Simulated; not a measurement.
**LiHF2: the cell at several levels of theory**

How does the equilibrium cell of LiHF2, database structure depend on the functional? It is relaxed with PBE-D3(BJ), r2SCAN+rVV10 and PBE-D4.

Code: an electronic-structure code. PAW datasets, plane waves, zero pressure. Computed at 0 K without zero-point motion; spin polarisation is off.

## (1) The structure to begin with

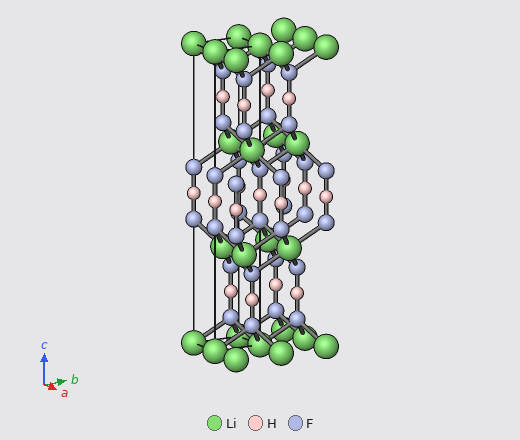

The cell seen slightly off an axis (lithium green, hydrogen pink, fluorine light blue). 2×2×1 conventional cells are drawn.

As a file:

```cif
data_structure
_symmetry_space_group_name_H-M 'R-3m:H'
_symmetry_Int_Tables_number 166
_cell_length_a 2.9340
_cell_length_b 2.9340
_cell_length_c 13.1001
_cell_angle_alpha 90.000
_cell_angle_beta 90.000
_cell_angle_gamma 120.000
_cell_volume 97.66
loop_
_atom_site_label
_atom_site_type_symbol
_atom_site_symmetry_multiplicity
_atom_site_Wyckoff_symbol
_atom_site_fract_x
_atom_site_fract_y
_atom_site_fract_z
_atom_site_occupancy
Li1 Li 3 a 0.00000 0.00000 0.00000 1
H1 H 3 b 0.66667 0.33333 0.83333 1
F1 F 6 c 0.66667 0.33333 0.74664 1
```

## (2) PBE-D3(BJ): cell and atoms

Contents of input.yaml:

```yaml
crystal:
  lattice:
    - [1.4669835874, 0.8469633691, 4.3666887241]
    - [-1.4669835874, 0.8469633691, 4.3666887241]
    - [0.0, -1.6939267382, 4.3666887241]
  atoms:
    - { symbol: Li, position: [0.0, 0.0, 0.0] }
    - { symbol: H, position: [0.5, 0.5, 0.5] }
    - { symbol: F, position: [0.41330188, 0.41330188, 0.41330188] }
    - { symbol: F, position: [0.58669812, 0.58669812, 0.58669812] }
kpoints:
  mp_grid: { grid: [10, 10, 10] }
hamiltonian:
  xc: pbe
  dispersion: d3bj
scf:
  occupations: { method: fermi_dirac, width: 0.02 }
relax:
  f_tol: 0.005
  cell: {}
output:
  write_density: true
  write_potential: true
  elf: true
  volumetric_format: npy
```

Started as:

```console
> dft run input.yaml --threads 2 --pin off --max-ram 2211MiB --backend cpu --events-out ev --progress --plain --runs-dir out
```

The program printed:

```text
Warning: RAYON_NUM_THREADS=2 ignored (pool sized by the plan → 2); use --threads N
basis.fft_grid_basis auto: the FFT boxes are laid along the combinations [[1, -1, 0], [0, 1, 0], [0, -1, 1]] of the cell's own vectors, 2.934, 4.684 and 2.934 Å long. The dense box has 20×32×20 points. Along the cell's own vectors, as sized, it would have 32×32×32, 2.56 times as many. Of the 12 symmetry operations that the crystal satisfies within crystal.symmetry.tolerance (time reversal apart; of a slab, those that keep its plane) the dense box along the cell's own vectors carries 12, and the one as laid loses 8 of those. basis.fft_grid_basis: typed keeps the cell's own vectors: state it where this run's energies or levels are differenced outside the engine with another run's, or held beside a run that keeps those vectors. Those combinations have planes normal to reciprocal vector 3, as the cell's own vectors have. Each planar average written beside output.write_density, output.write_potential has a row for each plane of the box: 20. The volumetric files lie along those combinations, not along the cell's own vectors: a cube or XSF file states them, and fields.json those of NumPy files.
Engine: dft, aarch64-unknown-linux-gnu
Pseudopotentials: kind: paw
Pseudopotential: Li, paw, valence charge 3, recommended cutoff 420 eV (normal), Li.paw
Pseudopotential: H, paw, valence charge 1, recommended cutoff 420 eV (normal), H.paw
Pseudopotential: F, paw, valence charge 7, recommended cutoff 420 eV (normal), F.paw
Functional definition: PBE
  parameter kappa = 0.804
  parameter beta = 0.06672455060314922
  exchange = pbe_x(kappa = kappa, mu = beta*pi^2/3)
  correlation = pbe_c(beta = beta)
Crystal: 4 atoms, lattice volume = 32.553 Å³
Basis set: ecut = 420 eV, 645 PW (Γ), FFT grids on a1−a2, a2, −a2+a3, exchange–correlation on 40×64×40 points (8 copies of the dense FFT grid, shifted against one another)
Bands: 13, of which v1, the nominal top of the filled ones, is band 9 counted from 1 (8 counted from 0)
Symmetry: 12 space group operations
Space group: R-3m (ITA 166), of the structure as read, at distance tolerance 3.2e-5 Å
k-points: 116 of 1000
Non-local potential: Li, projectors of the file, l = 0: 3, l = 1: 2, l = 2: 1
Non-local potential: H, projectors of the file, l = 0: 2, l = 1: 1
Non-local potential: F, projectors of the file, l = 0: 2, l = 1: 2, l = 2: 1
PAW form: soft (Blöchl's): semilocal exchange-correlation on the pseudo side does not see the compensation charge
PAW one-centre angular grid: Li, 110 points (default); XC on 64 Gauss nodes
PAW one-centre angular grid: H, 110 points (default); XC on 64 Gauss nodes
PAW one-centre angular grid: F, 110 points (default); XC on 64 Gauss nodes
Initial density: superposition of atomic densities (neutral atoms: chi_scale 0, normalization atom), corrected by the library's trained network
Initial wavefunctions: pseudopotential atomic-orbital guess
Functional: x = pbe(κ = 0.804, μ = 0.2195149727645171), c = pbe(β = 0.06672455060314922)
SCF iter   1: F=—  HF=-1841.351917 eV  |F-HF|=—  |Δ(HF+E_count)|=         —  Δρ=1.28e-3  dr2=3.48e-4  ethr=1.77e-3  ⟨swp⟩=6.0  Hψ=7799  notcnv=0
preconditioner: auto → none  [insulator: Δε(μ)=8.466 eV  Ē_g=21.262 eV  σ=0.020 eV  W_gap=1.00  n_scr=2 (ndim 8)  ℏωp=26.0 eV  f_vac=0.089  D(μ)=0.00/eV (n_scr^D=0)  ε∞_Penn≈2.5]
SCF iter   2: F=—  HF=-1841.353228 eV  |F-HF|=—  |Δ(HF+E_count)|=   1.31e-3  Δρ=6.96e-4  dr2=4.20e-5  ethr=1.93e-6  ⟨swp⟩=2.0  Hψ=3814  notcnv=0
SCF iter   3: F=—  HF=-1841.353543 eV  |F-HF|=—  |Δ(HF+E_count)|=   3.14e-4  Δρ=3.29e-4  dr2=9.59e-6  ethr=2.33e-7  ⟨swp⟩=2.0  Hψ=2657  notcnv=0
SCF iter   4: F=—  HF=-1841.353630 eV  |F-HF|=—  |Δ(HF+E_count)|=   8.78e-5  Δρ=1.29e-4  dr2=2.55e-6  ethr=5.33e-8  ⟨swp⟩=2.0  Hψ=2741  notcnv=0
iter 5 did not close the SCF: its close was put off for the readings that it lacked (scf_convergence_deferred on its scf_iter line)
SCF iter   5: F=-1841.353631 eV  HF=-1841.353631 eV  |F-HF|=5.16e-8  |Δ(HF+E_count)|=   7.80e-7  Δρ=1.48e-5  dr2=3.92e-8  ethr=1.42e-8  ⟨swp⟩=2.0  Hψ=2203  notcnv=0
SCF iter   6: F=-1841.353631 eV  HF=-1841.353631 eV  |F-HF|=9.65e-10  |Δ(HF+E_count)|=   6.20e-8  Δρ=1.39e-6  dr2=6.58e-10  ethr=2.18e-10  ⟨swp⟩=4.6  Hψ=7978  notcnv=0
SCF 1 converged in 6 iterations: F = -1841.353631 eV  dr2 = 6.58e-10
relax step   1: F+E_penalty+E_count = -1841.35363114 eV  Δ(F+E_penalty+E_count) = +0.000e0 eV  max|allowed force component| = 4.799e-2 eV/Å  Δτ_max = 0.0000 Å  P = +2.737 GPa  Ω = 32.553 Å³  (6 SCF iters, dr2 threshold 1.00e-7 eV, accepted)
Crystal: 4 atoms, lattice volume = 33.067 Å³
Initial density: handed on by an earlier stage of this run
Initial wavefunctions: those handed on with the density
iter 1 solved again at ethr=4.45e-6 eV; its pass at ethr=3.10e-3 eV (dr2=8.00e-4 eV) is discarded
SCF iter   1: F=—  HF=-1841.357859 eV  |F-HF|=—  |Δ(HF+E_count)|=         —  Δρ=1.59e-3  dr2=7.73e-4  ethr=4.45e-6  ⟨swp⟩=1.6  Hψ=9626  notcnv=0
preconditioner: auto → none  [insulator: Δε(μ)=8.365 eV  Ē_g=21.119 eV  σ=0.020 eV  W_gap=1.00  n_scr=2 (ndim 8)  ℏωp=25.8 eV  f_vac=0.095  D(μ)=0.00/eV (n_scr^D=0)  ε∞_Penn≈2.5]
SCF iter   2: F=—  HF=-1841.357633 eV  |F-HF|=—  |Δ(HF+E_count)|=   2.25e-4  Δρ=6.50e-4  dr2=8.41e-5  ethr=4.30e-6  ⟨swp⟩=2.0  Hψ=2641  notcnv=0
SCF iter   3: F=—  HF=-1841.357607 eV  |F-HF|=—  |Δ(HF+E_count)|=   2.63e-5  Δρ=2.30e-4  dr2=1.39e-5  ethr=4.67e-7  ⟨swp⟩=2.1  Hψ=2188  notcnv=0
SCF iter   4: F=—  HF=-1841.357608 eV  |F-HF|=—  |Δ(HF+E_count)|=   1.11e-6  Δρ=8.40e-5  dr2=2.89e-6  ethr=7.72e-8  ⟨swp⟩=2.0  Hψ=2302  notcnv=0
SCF iter   5: F=-1841.357608 eV  HF=-1841.357608 eV  |F-HF|=3.50e-8  |Δ(HF+E_count)|=   2.83e-8  Δρ=2.02e-5  dr2=1.35e-7  ethr=2.22e-9  ⟨swp⟩=5.6  Hψ=8612  notcnv=0
SCF 2 converged in 5 iterations: F = -1841.357608 eV  dr2 = 1.35e-7
relax step   2: F+E_penalty+E_count = -1841.35760812 eV  Δ(F+E_penalty+E_count) = -3.977e-3 eV  max|allowed force component| = 1.969e-2 eV/Å  Δτ_max = 0.0007 Å  P = +1.498 GPa  Ω = 33.067 Å³  energy of the carried Pulay correction = -2.429e-3 eV  (5 SCF iters, dr2 threshold 4.00e-7 eV, accepted)
Crystal: 4 atoms, lattice volume = 33.790 Å³
Basis set: ecut = 420 eV, 651 PW (Γ), FFT grids on a1−a2, a2, −a2+a3, exchange–correlation on 40×64×40 points (8 copies of the dense FFT grid, shifted against one another)
iter 1 solved again at ethr=8.92e-6 eV; its pass at ethr=3.10e-3 eV (dr2=1.61e-3 eV) is discarded
SCF iter   1: F=—  HF=-1841.358199 eV  |F-HF|=—  |Δ(HF+E_count)|=         —  Δρ=2.10e-3  dr2=1.57e-3  ethr=8.92e-6  ⟨swp⟩=1.5  Hψ=9623  notcnv=0
preconditioner: auto → none  [insulator: Δε(μ)=8.265 eV  Ē_g=20.942 eV  σ=0.020 eV  W_gap=1.00  n_scr=2 (ndim 8)  ℏωp=25.6 eV  f_vac=0.102  D(μ)=0.00/eV (n_scr^D=0)  ε∞_Penn≈2.5]
SCF iter   2: F=—  HF=-1841.357666 eV  |F-HF|=—  |Δ(HF+E_count)|=   5.33e-4  Δρ=8.67e-4  dr2=1.41e-4  ethr=8.75e-6  ⟨swp⟩=2.0  Hψ=2656  notcnv=0
SCF iter   3: F=—  HF=-1841.357630 eV  |F-HF|=—  |Δ(HF+E_count)|=   3.57e-5  Δρ=3.46e-4  dr2=2.57e-5  ethr=7.82e-7  ⟨swp⟩=2.0  Hψ=2172  notcnv=0
SCF iter   4: F=—  HF=-1841.357630 eV  |F-HF|=—  |Δ(HF+E_count)|=   7.31e-7  Δρ=9.22e-5  dr2=1.35e-6  ethr=1.43e-7  ⟨swp⟩=2.2  Hψ=2168  notcnv=0
SCF iter   5: F=-1841.357630 eV  HF=-1841.357630 eV  |F-HF|=2.78e-8  |Δ(HF+E_count)|=   5.99e-7  Δρ=1.13e-5  dr2=1.93e-8  ethr=2.22e-9  ⟨swp⟩=7.8  Hψ=8015  notcnv=0
SCF 3 converged in 5 iterations: F = -1841.357630 eV  dr2 = 1.93e-8
relax step   3: F+E_penalty+E_count = -1841.35763014 eV  Δ(F+E_penalty+E_count) = -2.202e-5 eV  max|allowed force component| = 2.270e-3 eV/Å  Δτ_max = 0.0036 Å  P = +0.027 GPa  Ω = 33.790 Å³  energy of the carried Pulay correction = -5.787e-3 eV  (5 SCF iters, dr2 threshold 4.00e-7 eV, accepted)
[... 10 lines left out ...]
relax step   4: F+E_penalty+E_count = -1841.36535527 eV  Δ(F+E_penalty+E_count) = -7.725e-3 eV  max|allowed force component| = 1.634e-3 eV/Å  Δτ_max = 0.0000 Å  P = +0.460 GPa  Ω = 33.790 Å³  stress off target by 5.78e-1 GPa  SCF on the basis re-selected at this cell (its energy is not comparable with the rows above)  (6 SCF iters)
[... 9 lines left out ...]
relax step   5: F+E_penalty+E_count = -1841.36452027 eV  Δ(F+E_penalty+E_count) = +8.350e-4 eV  max|allowed force component| = 4.386e-3 eV/Å  Δτ_max = 0.0012 Å  P = +0.079 GPa  Ω = 34.072 Å³  energy of the carried Pulay correction = -1.454e-3 eV  (4 SCF iters, dr2 threshold 4.00e-7 eV, accepted)
[... 8 lines left out ...]
relax step   6: F+E_penalty+E_count = -1841.36421988 eV  Δ(F+E_penalty+E_count) = +3.004e-4 eV  max|allowed force component| = 5.296e-4 eV/Å  Δτ_max = 0.0001 Å  P = +0.001 GPa  Ω = 34.134 Å³  energy of the carried Pulay correction = -1.774e-3 eV  (4 SCF iters, dr2 threshold 2.58e-8 eV, accepted)
[... 9 lines left out ...]
relax step   7: F+E_penalty+E_count = -1841.36599991 eV  Δ(F+E_penalty+E_count) = -1.780e-3 eV  max|allowed force component| = 6.499e-4 eV/Å  Δτ_max = 0.0000 Å  P = +0.053 GPa  Ω = 34.134 Å³  stress off target by 8.06e-2 GPa  SCF on the basis re-selected at this cell (its energy is not comparable with the rows above)  (5 SCF iters)
[... 9 lines left out ...]
relax step   8: F+E_penalty+E_count = -1841.36577059 eV  Δ(F+E_penalty+E_count) = +2.293e-4 eV  max|allowed force component| = 6.998e-4 eV/Å  Δτ_max = 0.0003 Å  P = +0.002 GPa  Ω = 34.181 Å³  energy of the carried Pulay correction = -2.439e-4 eV  (4 SCF iters, dr2 threshold 1.62e-8 eV, accepted)
iter 1 solved again at ethr=5.84e-8 eV; its pass at ethr=3.10e-3 eV (dr2=1.05e-5 eV) is discarded
SCF iter   1: F=—  HF=-1841.366047 eV  |F-HF|=—  |Δ(HF+E_count)|=         —  Δρ=5.76e-5  dr2=5.09e-8  ethr=5.84e-8  ⟨swp⟩=3.2  Hψ=11748  notcnv=0
preconditioner: auto → none  [insulator: Δε(μ)=8.229 eV  Ē_g=20.859 eV  σ=0.020 eV  W_gap=1.00  n_scr=2 (ndim 8)  ℏωp=25.4 eV  f_vac=0.102  D(μ)=0.00/eV (n_scr^D=0)  ε∞_Penn≈2.5]
SCF iter   2: F=—  HF=-1841.366043 eV  |F-HF|=—  |Δ(HF+E_count)|=   4.19e-6  Δρ=2.80e-5  dr2=1.32e-8  ethr=2.83e-10  ⟨swp⟩=2.2  Hψ=2595  notcnv=0
SCF iter   3: F=—  HF=-1841.366048 eV  |F-HF|=—  |Δ(HF+E_count)|=   5.76e-6  Δρ=1.23e-5  dr2=2.02e-9  ethr=7.36e-11  ⟨swp⟩=2.1  Hψ=2229  notcnv=0
SCF iter   4: F=—  HF=-1841.366050 eV  |F-HF|=—  |Δ(HF+E_count)|=   1.32e-6  Δρ=4.67e-7  dr2=4.04e-11  ethr=1.00e-12  ⟨swp⟩=4.1  Hψ=7266  notcnv=0
SCF iter   5: F=-1841.366050 eV  HF=-1841.366050 eV  |F-HF|=1.78e-10  |Δ(HF+E_count)|=  5.26e-10  Δρ=2.15e-7  dr2=4.11e-12  ethr=1.00e-12  ⟨swp⟩=5.0  Hψ=5719  notcnv=0
SCF 9 converged in 5 iterations: F = -1841.366050 eV  dr2 = 4.11e-12
relax step   9: F+E_penalty+E_count = -1841.36604980 eV  Δ(F+E_penalty+E_count) = -2.792e-4 eV  max|allowed force component| = 6.618e-4 eV/Å  Δτ_max = 0.0000 Å  P = +0.007 GPa  Ω = 34.181 Å³  stress off target by 1.28e-2 GPa  SCF on the basis re-selected at this cell (its energy is not comparable with the rows above)  (5 SCF iters)
basis re-selected at this cell: Δ(F+E_penalty+E_count) = -2.792e-4 eV, ΔP = +0.005 GPa vs the last step (what re-selecting the basis moved, of the pressure what is left beyond the Pulay correction that the steps carried, after the strain that the cell walked since its last selection, with what the two solves' SCF thresholds leave and, on support functions, any second-order correction that the steps lacked; it is no measure of the basis error at this ecutwfc). This SCF's stress stands 1.28e-2 GPa from its target on what of the cell is left free (relax.cell.stress_tol is 5.00e-2 GPa) and its largest allowed force component is 6.62e-4 eV/Å (relax.f_tol is 5.00e-3 eV/Å): within both
SCF converged after 5 iterations
Free energy (F): -1841.366050 eV
Harris-Foulkes:  -1841.366050 eV  (|F-HF|=1.78e-10)
Internal energy: -1841.366050 eV  (E = F + TS)
E sigma→0 (E₀):  -1841.366050 eV
Fermi energy:    3.009205 eV
--- Per-component energies (eV) ---
  E_band       = -201.835053
  E_kinetic    = 449.771407
  E_local      = -1380.613543  (includes V_loc(G=0)·N_el)
  E_nonlocal   = 115.397590
  E_hartree    = 495.237717
  E_xc         = -179.943524
  E_vxc        = -230.817543  (∫ρ·V_xc dr)
  E_paw        = -423.083832  (= ΣΔE_a)
  E_vpaw       = -146.051748  (= ΣTr[D̂ρ^β])
  E_aug_tail   = 0.003377  (compensation charges beyond the density's cutoff)
  E_ewald      = -917.779183
  E_disp       = -0.356059  (pairwise vdW)
  E_smearing   = -0.000000  (= −TS)
  E_closure    = -0.000000  (closes the sum)
  Σ components = -1841.366050   (vs F -1841.366050, Δ=0.00e0)
--- Forces (eV/Å), atoms counted from 1 ---
  atom   1  Li     0.00000000     0.00000000     0.00000000
  atom   2  H      0.00000000     0.00000000    -0.00000000
  atom   3  F      0.00000000     0.00000000     0.00066175
  atom   4  F      0.00000000    -0.00000000    -0.00066175
  max |Σ_I F_I| component: 1.45e-19 eV/Å
--- Stress (GPa, compression-positive) ---
        0.012769       0.000000       0.000000
        0.000000       0.012769       0.000000
        0.000000       0.000000      -0.005235
  P = ⅓ Tr σ = 0.0068 GPa (0.068 kbar)
--- Band table (eV; the first three rows and the last of 116) ---
  k-point 0: bands = ["-41.7368", "-22.1021", "-20.6903", "-6.7268", "-1.5359", "-1.5359", "-1.3802", "-1.3310", "-1.3310", "7.0932", "11.8531", "15.7419", "17.2193"]
  k-point 1: bands = ["-41.7346", "-22.0758", "-20.6793", "-6.6819", "-1.7854", "-1.5698", "-1.5017", "-1.3656", "-1.3282", "7.3929", "12.1549", "15.6609", "17.0323"]
  k-point 2: bands = ["-41.7288", "-22.0053", "-20.6508", "-6.5634", "-2.3336", "-1.7800", "-1.6533", "-1.4591", "-1.4012", "8.1590", "12.9428", "15.3077", "16.6830"]
  k-point 115: bands = ["-41.7367", "-21.8677", "-21.0071", "-5.6908", "-2.8330", "-1.7176", "-1.7176", "-1.1355", "-1.1355", "8.1152", "11.0046", "14.7821", "18.3602"]
--- Relaxed structure (6 steps of the walk, 6 accepted, 3 SCFs on fresh bases) ---
  F+E_penalty+E_count = -1841.36604980 eV   max|allowed force component| = 6.618e-4 eV/Å   (the final SCF, on the basis selected at the relaxed cell)
  cell:  # Å, volume = 34.1807 Å³
    - [1.497736176421132, 0.8647183846317811, 4.398653068177312]
    - [-1.497736176421132, 0.8647183846317811, 4.398653068177312]
    - [2.868395593598978e-34, -1.7294367692635622, 4.398653068177312]
  atoms:
    - { symbol: Li, position: [1.732852543479147e-20, 1.732852543479146e-20, 1.732852543479158e-20] }
    - { symbol: H, position: [0.5000000000000001, 0.5000000000000001, 0.5000000000000001] }
    - { symbol: F, position: [0.41340968233113107, 0.41340968233113107, 0.41340968233113107] }
    - { symbol: F, position: [0.586590317668869, 0.586590317668869, 0.586590317668869] }
```

It took 24 s on 2 threads of Arm Neoverse N1, shared host; peak memory 0.35 GiB.

The path of the relaxation:

```csv
step,energy change (meV/atom),largest force (eV/Å),pressure (GPa),volume (Å³/atom)
1,0.0,0.0480,2.74,8.138
2,-1.0,0.0197,1.50,8.267
3,-1.0,0.0023,0.03,8.448
4,-2.9,0.0016,0.46,8.448
5,-2.7,0.0044,0.08,8.518
6,-2.6,0.0005,0.00,8.533
7,-3.1,0.0006,0.05,8.533
8,-3.0,0.0007,0.00,8.545
9,-3.1,0.0007,0.01,8.545
```

Steps 4, 7, 9 solve the same cell on a plane-wave basis chosen anew, so the energy can jump there without a move.

The table lists every geometry solved, with passes on a fresh basis, whose energies don't compare exactly with the rows above.

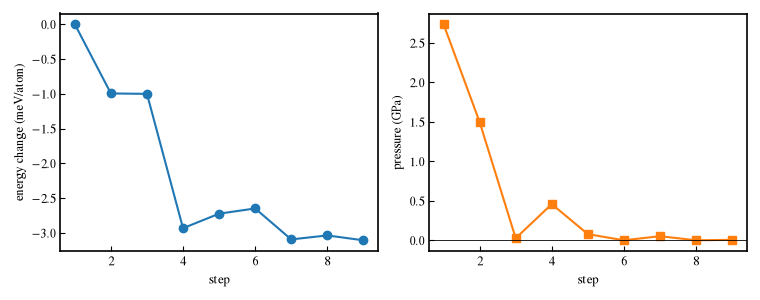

Energy (left) and pressure (right) by step.

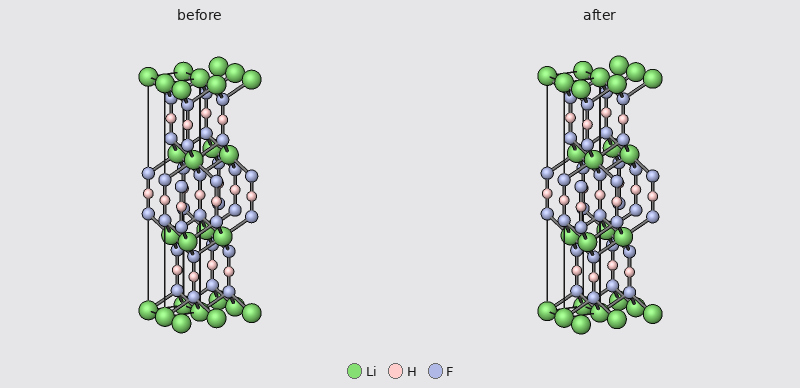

Start and end of the relaxation side by side.

```
                       before   after   change
                a (Å)   2.934   2.995  +2.10 %
                c (Å)  13.100  13.196  +0.73 %
     volume (Å³/atom)   8.138   8.545  +5.00 %
shortest distance (Å)   1.136   1.143  +0.61 %
          space group    R-3m    R-3m     same
```

Axes a, b and c in the maps are those of this run's conventional cell (a, b, c = 2.995, 2.995, 13.196 Å).

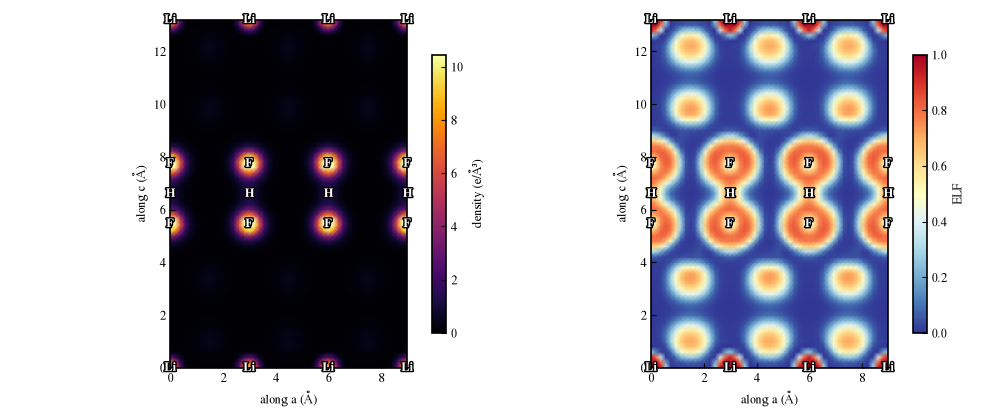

Density (left) and ELF (right) in a lattice plane of the grid's cell (edges 3.00 and 13.20 Å, at 0.000 of the third edge), which holds Li and H and F. Only atoms in the plane are labelled; the density scale stops at 10.45 e/Å³. Both are smooth fields of the valence electrons: close to the nuclei they are not physical.

The highest ELF values outside the cores: 0.84 in the shell around F, 0.6 Å from F; 0.73 at H.

(Continued in part 2 of 3.)
